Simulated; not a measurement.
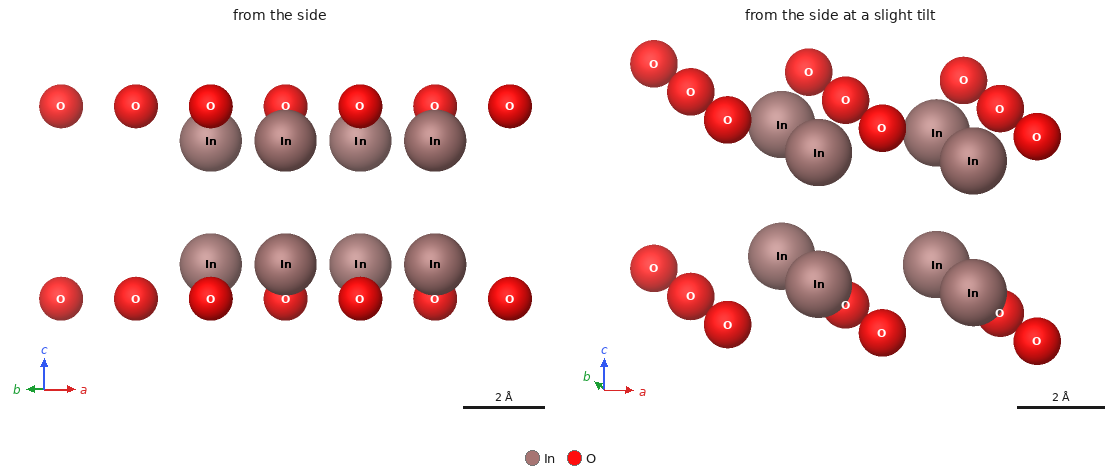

A spheres-only picture of a periodic slab, seen from the side and from the side at a slight tilt. The surface normal points up in side views; the vacuum is left out. 2×2 cells are drawn in the plane, with atoms at the edges repeated.

The cell holds 2 In, 2 O.

Q: Are the two faces alike, and what ends them?

A: The top face ends in O, the bottom face in O. The two faces are alike.

Q: How far apart are the outermost atoms along the normal?

A: About 4.8 Å from the lowest to the highest atom.

Q: Give the sequence of planes from the top.

A: Four planes: O / In / In / O.

Origin of the cell: a structure listed in the Materials Project. The cell was then strained or its atoms displaced on purpose. A calculation with the program used it as input.

At this level of theory the run's own cell isn't at rest (stretched, at -5 GPa and forces up to 1.3 eV/Å), so its distances can differ from those at equilibrium, the more so the softer the solid.

The PBE single point behind this (4 atoms in its input) needed 12 s of wall time on one thread of Intel Xeon Platinum 8488C (Sapphire Rapids), with a peak memory of 0.49 GiB. The host was shared, so the time is rough. The program was a development build.
